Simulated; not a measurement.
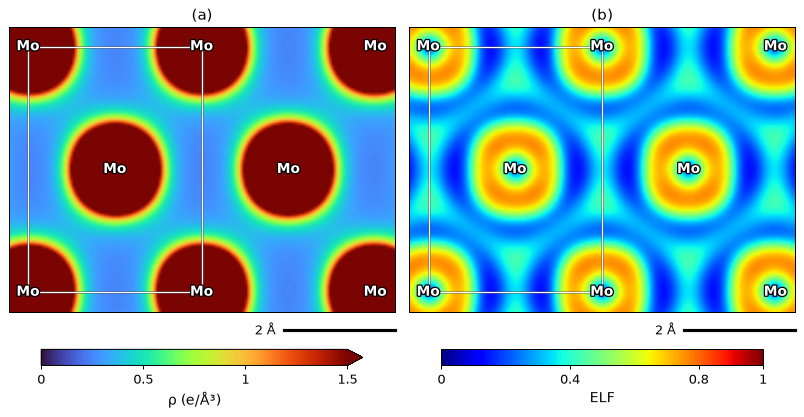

Mo. (a) valence electron density; (b) ELF on the (11̄0) plane of the conventional cell.

Space group Im-3m; computed without spin polarisation.

Method: DFT, PBEsol, PAW with the program's default frozen-core files, scalar-relativistic; relaxation of cell and atoms.

Input

```
crystal:
  lattice:
    - [-1.573415, 1.573415, 1.573415]
    - [1.573415, -1.573415, 1.573415]
    - [1.573415, 1.573415, -1.573415]
  atoms:
    - { symbol: Mo, position: [0.0, 0.0, 0.0] }
kpoints:
  mp_grid: { grid: [16, 16, 16] }
scf:
  occupations: { method: fermi_dirac, width: 0.1 }
hamiltonian:
  xc: pbesol
  pseudopotentials: { kind: paw }
relax:
  f_tol: 0.002
  max_steps: 80
  cell: {}
output:
  forces: true
  stress: true
  write_density: true
  write_potential: true
  elf: true
  volumetric_format: npy
```

Launched as:

```sh
dft run input.yaml --threads 1 --pin off --max-ram 3072MiB --backend cpu --events-out ev --progress --plain --runs-dir out
```

Below, planes, directions and counts refer to the conventional cell (a = 3.13 Å, b = 3.13 Å, c = 3.13 Å, α = 90.00°, β = 90.00°, γ = 90.00°).

The fields are those of the run's last geometry, not of the input's.

What does the map show?

The section cuts through Mo sites.
Mo–Mo (2.71 Å): the density is about 0.39 e/Å³ at the midpoint; the ELF is about 0.30 at the midpoint; no shared electron pair shows on this line.
Between the atoms the lowest density in this plane is 0.25 e/Å³.
The features right at Mo lie inside the PAW spheres, where the map follows smoothed inner orbitals and isn't to be read closely.

Metal or insulator at this level of theory?

It is metallic or semimetallic at this level of theory: no gap opens.

The PBEsol relaxation behind this needed 6 s of wall time on one thread of Arm Neoverse V2, with a peak memory of 0.3 GiB. The host was shared, so the time is rough. The program was a development build.
